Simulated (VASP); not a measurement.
# Disilicides: formation energies at one level, part 2 of 2

How stable are these compounds against their elements: TiSi2, ZrSi2, VSi2, NbSi2, TaSi2, MoSi2, WSi2, CoSi2, NiSi2 and FeSi2?

VASP 6.6.1, plane waves and PAW; the level of theory is named at each step.

So far. Step 3 (Density of states, r2SCAN): The run ends at a pressure of -0.18 GPa.

The database entry behind the starting cell differs from later determinations by our own check (0.1 to 0.3 % short, probably kX units), so it need not match the best structure at ambient conditions.

### Step 5. Reference Si, r2SCAN

Level: r2SCAN; plane waves and PAW (Si).

System, named by how it was started: Si. It takes space group Fd-3m (No. 227, cubic). The conventional cell has a = 5.430 Å, b = 5.430 Å, c = 5.430 Å, α = 90.00°, β = 90.00°, γ = 90.00°. Nearest to Si lie 4 Si at 2.35 Å.

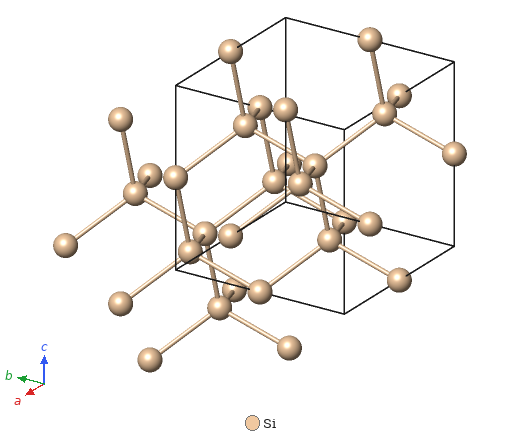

The cell at the end of this step (silicon light orange). 2×1×1 conventional cells are drawn. Some periodic images of atoms are drawn too.

File INCAR:

```
SYSTEM = Si
PREC = Accurate
ENCUT = 450
EDIFF = 1E-07
NELM = 120
ISMEAR = 0
SIGMA = 0.05
LREAL = .FALSE.
ALGO = Normal
METAGGA = R2SCAN
LASPH = .TRUE.
NBANDS = 10
LORBIT = 11
LWAVE = .FALSE.
LCHARG = .FALSE.
KPAR = 2
IBRION = 2
NSW = 40
ISIF = 3
EDIFFG = -0.005
POTIM = 0.4
```

File POSCAR:

```
Si
1.0
    0.0000000000      2.7150000000      2.7150000000
    2.7150000000      0.0000000000      2.7150000000
    2.7150000000      2.7150000000      0.0000000000
Si
2
Direct
    0.0000000000      0.0000000000      0.0000000000
    0.2500000000      0.2500000000      0.2500000000
```

File KPOINTS:

```
Automatic mesh
0
Gamma
13 13 13
0 0 0
```

The projector-augmented-wave data sets are Si (PBE family, release 64).

The run is started by

```
$ mpirun -np 2 vasp_std
```

Output:

```text
[banner, memory and clock lines left out]
running    2 mpi-ranks, on    1 nodes
[...]
[... a notice as in an earlier step ...]

 LDA part: xc-table for (None), standard interpolation
 POSCAR, INCAR and KPOINTS ok, starting setup
[...]
entering main loop
       N       E                     dE             d eps       ncg     rms          rms(c)
DAV:   1    -0.288176710028E+01   -0.28818E+01   -0.30554E+03  1680   0.562E+02
DAV:   2    -0.183006876827E+02   -0.15419E+02   -0.14863E+02  2358   0.810E+01
DAV:   3    -0.187144247690E+02   -0.41374E+00   -0.41261E+00  2086   0.117E+01
DAV:   4    -0.187174845645E+02   -0.30598E-02   -0.30594E-02  2100   0.125E+00
[...]
DAV:  10    -0.175506641859E+02   -0.14895E-04   -0.61556E-06  1932   0.202E-02    0.970E-03
DAV:  11    -0.175506676854E+02   -0.34995E-05   -0.14076E-06  1990   0.851E-03    0.242E-03
DAV:  12    -0.175506676588E+02    0.26574E-07   -0.50429E-08  1096   0.153E-03
   1 F= -.17550668E+02 E0= -.17550668E+02  d E =-.175507E+02
[...]
N       E                     dE             d eps       ncg     rms          rms(c)
DAV:   1    -0.175510842190E+02   -0.41653E-03   -0.11708E-02  1814   0.517E-01    0.114E-01
DAV:   2    -0.175510282775E+02    0.55942E-04   -0.34666E-04  1904   0.110E-01    0.759E-02
DAV:   3    -0.175509583535E+02    0.69924E-04   -0.14618E-04  1792   0.592E-02    0.241E-02
DAV:   4    -0.175509577935E+02    0.55993E-06   -0.31911E-06  2096   0.133E-02    0.206E-02
DAV:   5    -0.175509542096E+02    0.35840E-05   -0.73482E-07  1850   0.572E-03    0.242E-03
DAV:   6    -0.175509543659E+02   -0.15631E-06   -0.19303E-08   938   0.118E-03    0.803E-04
DAV:   7    -0.175509544541E+02   -0.88192E-07   -0.22748E-09   894   0.449E-04
   2 F= -.17550954E+02 E0= -.17550954E+02  d E =-.286795E-03
 trial-energy change:   -0.000287  1 .order   -0.000298   -0.001031    0.000436
 step:   0.6936(harm=  0.7029)  dis= 0.00000  next Energy=   -17.551021 (dE=-0.354E-03)
[...]
N       E                     dE             d eps       ncg     rms          rms(c)
DAV:   1    -0.175510310568E+02   -0.76691E-04   -0.11007E-03  1810   0.159E-01    0.350E-02
DAV:   2    -0.175510260900E+02    0.49668E-05   -0.32235E-05  1896   0.338E-02    0.233E-02
DAV:   3    -0.175510201286E+02    0.59614E-05   -0.13846E-05  1782   0.182E-02    0.747E-03
DAV:   4    -0.175510205607E+02   -0.43207E-06   -0.29859E-07  1972   0.407E-03    0.633E-03
DAV:   5    -0.175510217007E+02   -0.11400E-05   -0.63599E-08   910   0.175E-03    0.957E-04
DAV:   6    -0.175510216422E+02    0.58456E-07   -0.52713E-09   870   0.608E-04
   3 F= -.17551022E+02 E0= -.17551022E+02  d E =-.353983E-03
[...]
reached required accuracy - stopping structural energy minimisation
```

Wall time 1.8 min (2 MPI ranks of Intel Xeon Platinum 8488C (Sapphire Rapids), shared host); peak memory 0.31 GiB; 3.4 min of CPU time.

Parts of OUTCAR (step 5):

```text
   k-points           NKPTS =     84   k-points in BZ     NKDIM =     84   number of bands    NBANDS=     10

   ENCUT  =  450.0 eV  33.07 Ry    5.75 a.u.   6.64  6.64  6.64*2*pi/ulx,y,z

   NELECT =       8.0000    total number of electrons

 E-fermi :   5.9541

 k-point     1 :       0.0000    0.0000    0.0000
  band No.  band energies     occupation
      1      -6.8038      2.00000
      2       5.6872      2.00000
      3       5.6872      2.00000
      4       5.6872      2.00000
      5       8.4435      0.00000
      6       8.4435      0.00000
      7       8.4435      0.00000
      8       9.6149      0.00000
      9      13.8118      0.00000
    ...

  Total        0.0012895      0.0012895      0.0012895      0.0000000      0.0000000      0.0000000
  in kB        0.0513407      0.0513407      0.0513407      0.0000000      0.0000000      0.0000000
  external PRESSURE =       0.0513407 kB  Pullay stress =       0.0000000 kB

 POSITION                                       TOTAL-FORCE (eV/Angst)
 -----------------------------------------------------------------------------------
      0.00000      0.00000      0.00000        -0.000000     -0.000000     -0.000000
      1.35992      1.35992      1.35992         0.000000      0.000000      0.000000
 -----------------------------------------------------------------------------------
    total drift:                                0.000000      0.000000     -0.000000

  FREE ENERGIE OF THE ION-ELECTRON SYSTEM (eV)
  ---------------------------------------------------
  free  energy   TOTEN  =       -17.5510216422 eV

  energy  without entropy=      -17.5510216422  energy(sigma->0) =      -17.55102164

[... 1 part as in an earlier step ...]

[... 15 further parts left out ...]
```

This run gave:

```
energy(sigma→0) of the program : -17.5510 eV
stress, compression positive   : xx, yy, zz 0.01, 0.01, 0.01 GPa
volume                         : 40.241 Å³
ionic steps                    : 3
```

By hand, from the ends of the relaxations: [-30.5334 − 2 × (-8.7755) − 1 × (-11.9419)] / 3 = -0.347 eV/atom.

### Step 6. The whole series

Notes on database entries: that of Fddd TiSi2 is an old determination (1939); that of Cmcm ZrSi2 differs from later determinations by our own check (a about 0.3 % long); that of P6_222 TaSi2 has ideal inner coordinates that were not refined; that of I4/mmm Si2Mo is an old determination (1927); that of Fm-3m Si2Ni differs from later determinations by our own check (0.1 to 0.3 % short, probably kX units).

The other members went through these steps as far as the tables show, with one cutoff, and the other elements were relaxed alike; 38 runs are not shown, of which 3 ended short or failed. The session took 16 core hours (wall time by ranks) on a shared machine.

Left out, since the last relaxation ended short or, for a magnet, lost its moment: TiSi2 (Fddd).

Spin-polarised: Co, Fe, Ni, CoSi2, Si2Ni and FeSi2; all else ran without spin.

```csv
compound,space group,atoms,volume (Å³/atom),formation energy (eV/atom),gap on the mesh (eV),moment (μB/atom)
TiSi2,Cmcm,6,14.178,-0.545,0.000,0.000
ZrSi2,Cmcm,6,16.745,-0.657,0.000,0.000
VSi2,P6_222,9,12.488,-0.457,0.000,0.000
NbSi2,P6_222,9,14.537,-0.533,0.000,0.000
TaSi2,P6_222,9,14.432,-0.450,0.000,0.000
MoSi2,I4/mmm,3,13.378,-0.463,0.000,0.000
WSi2,I4/mmm,3,13.431,-0.307,0.000,0.000
CoSi2,Fm-3m,3,12.497,-0.417,0.000,0.000
NiSi2,Fm-3m,3,13.007,-0.347,0.000,0.000
FeSi2,P4/mmm,3,12.255,-0.217,0.000,0.057
```

### Step 7. Results

| Item | Value |
| --- | --- |
| TiSi2 (Cmcm) | -0.55 eV/atom |
| ZrSi2 (Cmcm) | -0.66 eV/atom |
| VSi2 (P6_222) | -0.46 eV/atom |
| NbSi2 (P6_222) | -0.53 eV/atom |
| TaSi2 (P6_222) | -0.45 eV/atom |
| MoSi2 (I4/mmm) | -0.46 eV/atom |
| WSi2 (I4/mmm) | -0.31 eV/atom |
| CoSi2 (Fm-3m) | -0.42 eV/atom |
| NiSi2 (Fm-3m) | -0.35 eV/atom |
| FeSi2 (P4/mmm) | -0.22 eV/atom |

What this shows: ZrSi2 has the lowest formation energy per atom (-0.66 eV) and FeSi2 the highest (-0.22 eV). Elements and compounds start from ASE's table, typed cells or database entries (computed ones of Materials Project for TiSi2 and VSi2), forms which need not be the lowest. Static energies: no zero-point or thermal terms. The meshes of the relaxations leave a few meV per atom open.

[Lines on the potential files, build, host, timing and source positions are cut from VASP's logs without a mark.]

[Logs are printed without paths, hosts, clocks, repeated set-up lines and the standing remarks that a program may print on its own settings, such as how far it seeks lower states.]

[Hosts, paths, dates, database ids (printed as entryN), source tags and the programs' standing remarks are cut or masked in the printed files.]

[In band tables of VASP the shares of atoms and orbitals are scaled to a sum of 1 inside the atoms' spheres.]
